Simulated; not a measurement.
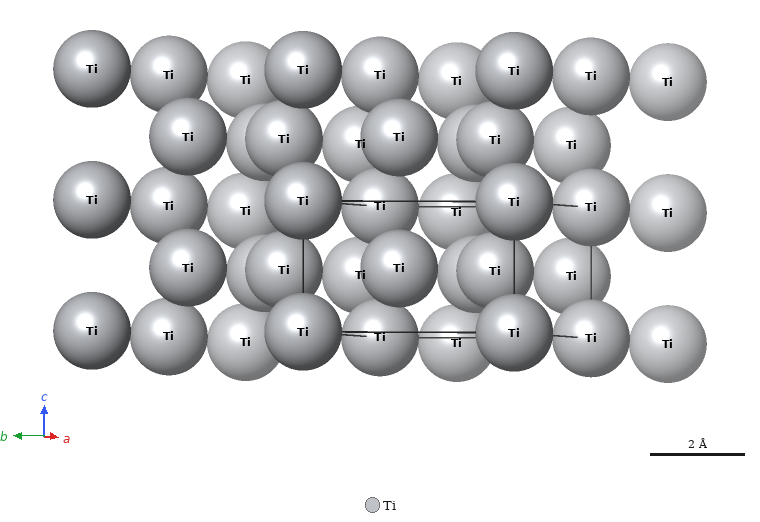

The input geometry (spheres-only view of the cell of the calculation, repeated 2 × 2 × 2, seen at an oblique angle).

# Run report: Ti, single-point calculation

The run: single-point calculation of Ti (P6/mmm, 3 atoms in the cell). Method and program: DFT, PBE, plane waves, PAW, no spin polarisation.

The structure derives from an entry of the Crystallography Open Database.

What the program printed:
```
Warning: basis.ecutwfc = 240 eV is below the records' recommended 420 eV, and the density's cutoff is lower with it unless basis.ecutrho_ratio is high enough to keep the records' density cutoff: compare with a run at a higher cutoff
scf.n_extra_bands = 7 over 18 filled bands (N_el = 36.0): the run solves 25 bands
Engine: dft, x86_64-unknown-linux-gnu
Pseudopotentials: kind: paw
Pseudopotential: Ti, paw, valence charge 12, recommended cutoff 420 eV (normal), Ti.paw
Functional definition: PBE
  parameter kappa = 0.804
  parameter beta = 0.06672455060314922
  exchange = pbe_x(kappa = kappa, mu = beta*pi^2/3)
  correlation = pbe_c(beta = beta)
Crystal: 3 atoms, lattice volume = 50.410 Å³
Basis set: ecut = 240 eV, 415 PW (Γ), exchange–correlation on 48×48×30 points (8 copies of the dense FFT grid, shifted against one another)
Bands: 25, of which v1, the nominal top of the filled ones, is band 18 counted from 1 (17 counted from 0)
Symmetry: 24 space group operations
Space group: P6/mmm (ITA 191), of the structure as read, at distance tolerance 3.7e-5 Å
k-points: 152 of 2016
Non-local potential: Ti, projectors of the file, l = 0: 3, l = 1: 2, l = 2: 3, l = 3: 1
PAW form: soft (Blöchl's): semilocal exchange-correlation on the pseudo side does not see the compensation charge
PAW one-centre angular grid: Ti, 590 points (default); XC on 64 Gauss nodes
Initial density: superposition of atomic densities (neutral atoms: chi_scale 0, normalization atom), corrected by the library's trained network
Initial wavefunctions: pseudopotential atomic-orbital guess
Functional: x = pbe(κ = 0.804, μ = 0.2195149727645171), c = pbe(β = 0.06672455060314922)
SCF iter   1: F=—  HF=-7495.151346 eV  |F-HF|=—  |Δ(HF+E_count)|=         —  Δρ=3.42e-2  dr2=2.92e-1  ethr=1.77e-3  ⟨swp⟩=3.3  Hψ=14124  notcnv=0
preconditioner: auto → none  [metal: Δε(μ)=0.007 eV  Ē_g=3.294 eV  σ=0.150 eV  W_gap=0.01  n_scr=8 (ndim 8)  ℏωp=18.1 eV  f_vac=0.000  D(μ)=3.06/eV (n_scr^D=32)  sad-step TF]
SCF iter   2: F=—  HF=-7494.950530 eV  |F-HF|=—  |Δ(HF+E_count)|=   2.01e-1  Δρ=1.25e-2  dr2=3.11e-2  ethr=8.11e-4  ⟨swp⟩=2.1  Hψ=8002  notcnv=0
SCF iter   3: F=—  HF=-7494.937057 eV  |F-HF|=—  |Δ(HF+E_count)|=   1.35e-2  Δρ=1.90e-3  dr2=1.04e-3  ethr=8.63e-5  ⟨swp⟩=2.0  Hψ=7600  notcnv=0
SCF iter   4: F=—  HF=-7494.937948 eV  |F-HF|=—  |Δ(HF+E_count)|=   8.90e-4  Δρ=4.04e-4  dr2=1.17e-4  ethr=2.89e-6  ⟨swp⟩=2.3  Hψ=5670  notcnv=0
SCF iter   5: F=—  HF=-7494.937938 eV  |F-HF|=—  |Δ(HF+E_count)|=   9.35e-6  Δρ=9.46e-5  dr2=2.15e-6  ethr=3.26e-7  ⟨swp⟩=2.6  Hψ=5099  notcnv=0
SCF iter   6: F=—  HF=-7494.938006 eV  |F-HF|=—  |Δ(HF+E_count)|=   6.78e-5  Δρ=1.36e-5  dr2=1.29e-7  ethr=5.98e-9  ⟨swp⟩=2.3  Hψ=5921  notcnv=0
SCF iter   7: F=-7494.938006 eV  HF=-7494.938006 eV  |F-HF|=2.85e-9  |Δ(HF+E_count)|=   1.20e-8  Δρ=2.27e-6  dr2=3.67e-9  ethr=2.78e-10  ⟨swp⟩=5.3  Hψ=16673  notcnv=0
the search or the solves at the SCF's close seem to have found levels that the self-consistency loop had missed (the run counts 2). By its estimate they hold 1.71e-10 electrons. The energies and the density leave them out; if the run goes on with those levels, later outputs use occupations computed again with them
SCF 1 converged in 7 iterations: F = -7494.938006 eV  dr2 = 3.67e-9
  greatest PAW one-centre occupation: 1.033 electrons in one spin orbital (limit 2), on the Ti atom at site 2 (counted from 0), in its partial waves of l = 1
```

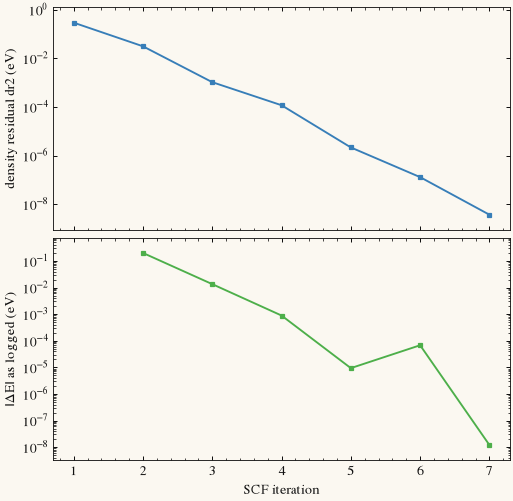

Convergence of the self-consistent field: density residual dr2 and size of the energy change against the SCF iteration. The residual falls at every step.

```
NSCF: frozen V_eff on 129 k-points
NSCF: frozen V_eff on 407 k-points
SCF converged after 7 iterations
Free energy (F): -7494.938006 eV
Harris-Foulkes:  -7494.938006 eV  (|F-HF|=2.85e-9)
Internal energy: -7494.673152 eV  (E = F + TS)
E sigma→0 (E₀):  -7494.805579 eV
Entropy (-TS):   -0.264854 eV (-88.285 meV/atom)
Fermi energy:    13.736663 eV
--- Per-component energies (eV) ---
  E_band       = -463.911424
  E_kinetic    = 832.259997
  E_local      = -2390.736862  (includes V_loc(G=0)·N_el)
  E_nonlocal   = 23.313440
  E_hartree    = 984.253921
  E_xc         = -295.691455
  E_vxc        = -370.106941  (∫ρ·V_xc dr)
  E_paw        = -3146.682939  (= ΣΔE_a)
  E_vpaw       = -527.155916  (= ΣTr[D̂ρ^β])
  E_aug_tail   = 0.006615  (compensation charges beyond the density's cutoff)
  E_ewald      = -3501.395867
  E_smearing   = -0.264854  (= −TS)
  E_closure    = 0.000000  (closes the sum)
  Σ components = -7494.938006   (vs F -7494.938006, Δ=0.00e0)
--- Forces (eV/Å), atoms counted from 1 ---
  atom   1  Ti    -0.00000000    -0.00000000     0.00000000
  atom   2  Ti     0.00000000     0.00000000     0.00000000
  atom   3  Ti    -0.00000000    -0.00000000     0.00000000
  max |Σ_I F_I| component: 9.25e-17 eV/Å
--- Stress (GPa, compression-positive) ---
       -0.000781       0.000000       0.000000
       -0.000000      -0.000781       0.000000
        0.000000       0.000000       0.009317
  P = ⅓ Tr σ = 0.0026 GPa (0.026 kbar)
--- Band table (eV; the first three rows and the last of 152) ---
  k-point 0: bands = ["-43.5345", "-43.3154", "-43.1507", "-19.6962", "-19.6962", "-19.6188", "-19.6188", "-19.3103", "-19.0749", "-19.0466", "-19.0466", "-18.9887", "7.6423", "11.7792", "13.0942", "13.0942", "13.2035", "13.2035", "13.7797", "14.4812", "15.0864", "15.0864", "15.8111", "15.8111", "15.8591"]
  k-point 1: bands = ["-43.5331", "-43.3133", "-43.1508", "-19.6959", "-19.6959", "-19.6312", "-19.6312", "-19.3416", "-19.1786", "-19.0995", "-19.0571", "-19.0571", "7.7620", "11.8713", "13.0010", "13.0010", "13.1383", "13.1383", "13.8543", "14.4779", "15.0308", "15.0308", "15.6572", "15.6572", "15.8351"]
  k-point 2: bands = ["-43.5219", "-43.3059", "-43.1416", "-19.6639", "-19.6639", "-19.6071", "-19.6071", "-19.3811", "-19.2586", "-19.1571", "-19.0537", "-19.0537", "8.1109", "12.1229", "12.7985", "12.7985", "13.0028", "13.0028", "14.3144", "14.7828", "14.9786", "14.9786", "15.5715", "15.5715", "16.0489"]
  k-point 151: bands = ["-43.4581", "-43.1837", "-43.1837", "-19.8620", "-19.7164", "-19.7164", "-19.5134", "-19.4790", "-19.4790", "-19.3306", "-19.3306", "-19.0151", "11.0867", "12.3375", "12.3375", "12.6430", "12.6430", "12.7977", "14.3959", "14.3959", "14.5860", "14.5860", "15.8228", "16.7615", "17.2311"]
--- Löwdin populations: 3 sites ---
  site symbol       q [e]
     0     Ti     11.7643
     1     Ti     11.9409
     2     Ti     11.9409
  spilling = 0.009834 (of n_electrons = 36.000000)
--- Bader charges: 3 sites ---
  site symbol  charge [e]  shift [e] shared [e]
     0     Ti      1.0414     0.0000     0.7593
     1     Ti     -0.2941     0.0000    -0.3797
     2     Ti     -0.2941     0.0000    -0.3797
  maxima off the nuclei: 6, with 0.4532 electrons
  on the straight line to a nucleus their density falls by 2.8e-3 of itself; PAW files or a low cutoff
  can make one that falls by little (a run on other files and one at a higher cutoff tell): if they did, read the shared
  charge, to which what the maxima have on the atom's side is counted
  estimated error of the sums over rays = 1.2e-3 e
```

File bader_charges.tsv:
```
# site	symbol	x_ang	y_ang	z_ang	partial_charge_e	electrons	volume_ang3	relative_density_drop	shared_charge_e	partial_wave_shift_e
# quadrature_error_electrons = 1.2e-3
0	Ti	0.0000	0.0000	0.0000	1.04140	20.95860	11.82	-	0.75932	0.00000
1	Ti	0.0000	2.6336	1.3987	-0.29412	22.29412	18.22	-	-0.37966	0.00000
2	Ti	2.2808	1.3168	1.3987	-0.29412	22.29412	18.22	-	-0.37966	0.00000
-	-	-0.0006	1.0383	1.3987	-0.07544	0.07544	0.36	2.77e-3	-	-
-	-	0.8995	0.5187	1.3987	-0.07544	0.07544	0.36	2.77e-3	-	-
-	-	1.3812	3.4317	1.3987	-0.07542	0.07542	0.36	2.77e-3	-	-
-	-	2.2813	2.9120	1.3987	-0.07540	0.07540	0.36	2.77e-3	-	-
-	-	0.8995	-0.5193	-1.3987	-0.07573	0.07573	0.36	2.78e-3	-	-
-	-	-0.8995	0.5193	-1.3987	-0.07573	0.07573	0.36	2.78e-3	-	-
```

The run was set up as follows.

Input file:
```yaml
crystal:
  lattice:
    - [4.5615059533, 0.0, 0.0]
    - [-2.2807529766, 3.9503800351, 0.0]
    - [0.0, 0.0, 2.7974889567]
  atoms:
    - { symbol: Ti, position: [0.0, 0.0, 0.0] }
    - { symbol: Ti, position: [0.3333333333, 0.6666666667, 0.5] }
    - { symbol: Ti, position: [0.6666666667, 0.3333333333, 0.5] }
basis:
  ecutwfc: 240.0
kpoints:
  mp_grid: { grid: [12, 12, 14] }
  band_path:
    path:
      - [[0.0, 0.0, 0.0], [0.5, 0.0, 0.0], [0.33333333, 0.33333333, 0.0], [0.0, 0.0, 0.0], [0.0, 0.0, 0.5], [0.5, 0.0, 0.5], [0.33333333, 0.33333333, 0.5], [0.0, 0.0, 0.5]]
      - [[0.5, 0.0, 0.5], [0.5, 0.0, 0.0]]
      - [[0.33333333, 0.33333333, 0.5], [0.33333333, 0.33333333, 0.0]]
    npoints: 14
hamiltonian:
  xc: pbe
scf:
  occupations: { method: fermi_dirac, width: 0.15 }
  n_extra_bands: 7
output:
  forces: true
  stress: true
  eigenvalues: true
  populations: true
  dos: { projected: true, de: 0.02, nscf_kmesh: { grid: [18, 18, 21] } }
  bader: true
  write_density: true
  write_potential: true
  elf: true
  volumetric_format: npy
```

Command:
```bash
dft run input.yaml --threads 1 --pin off --max-ram 2560MiB --backend cpu --events-out ev --progress --plain --runs-dir out
```

Results in brief:

```json
{"quantity": "outcome", "value": "converged"}
{"quantity": "space group (tolerance 0.01 Å)", "value": "P6/mmm (191)"}
{"quantity": "electrons treated", "value": "36"}
{"quantity": "free energy", "value": "−7494.9380 eV"}
{"quantity": "Fermi energy", "value": "13.737 eV"}
{"quantity": "gap on the k-point mesh", "value": "none (metallic)"}
{"quantity": "pressure", "value": "0.00 GPa"}
{"quantity": "largest force (length of the vector)", "value": "under 0.001 eV/Å"}
{"quantity": "hardware", "value": "1 thread of Intel Xeon (Sapphire Rapids), 192 GiB of memory available, shared host"}
{"quantity": "wall time", "value": "75 s"}
{"quantity": "peak memory", "value": "0.43 GiB"}
```

Notes:

These settings are looser than, or depart from, a standard set-up, so the numbers are not reference values for this system. Results for this metal are sensitive to the k-point mesh. Notes on the run: the cutoff is below the recommended one.
